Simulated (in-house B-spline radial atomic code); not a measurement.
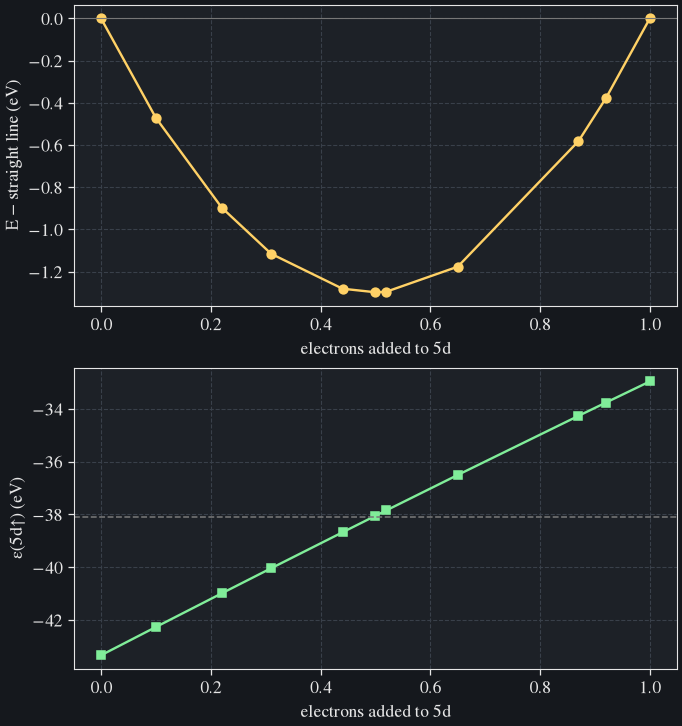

The calculation used an in-house B-spline radial code at this level: scalar-relativistic (spin-free one-electron X2C) LC-wPBE, spin-polarised, spherical fractional occupations, Fermi nucleus, basis-set limit. The occupation of the 5d shell is varied from W⁴⁺ ([Xe] 4f14 5d2 (high spin)) to W³⁺ ([Xe] 4f14 5d3 (high spin)), with spherical fractional occupations. The plot shows the total energy less the straight line between the end points, and the eigenvalue of 5d↑ (the dashed line is minus the energy to take the whole electron out).

Q: What does the shape say about the method?

A: The curve is convex (below the straight line), with the largest deviation among the points computed, −1.30 eV, at 0.5. The end points differ by 38.1 eV, the energy to take the electron out. The eigenvalue, which is the slope of the energy (Janak's theorem), moves from −43.3 eV at 0 to −33.0 eV at 1; for a straight line it would stay constant, and a parabola would sag by an eighth of this change, scaled to a whole electron, 1.30 eV. Convexity is the mark of the delocalisation error, which puts fractional charges too low; for p, d and f shells the spherical spreading of the fraction adds to it. Exact exchange at spherical fractional occupations leaves self-interaction in partly filled shells, which adds to the curvature.

Run times: 11 timed runs behind this took 2.2 to 3 s of wall time each (median 2.4 s), on one thread (processor not recorded).
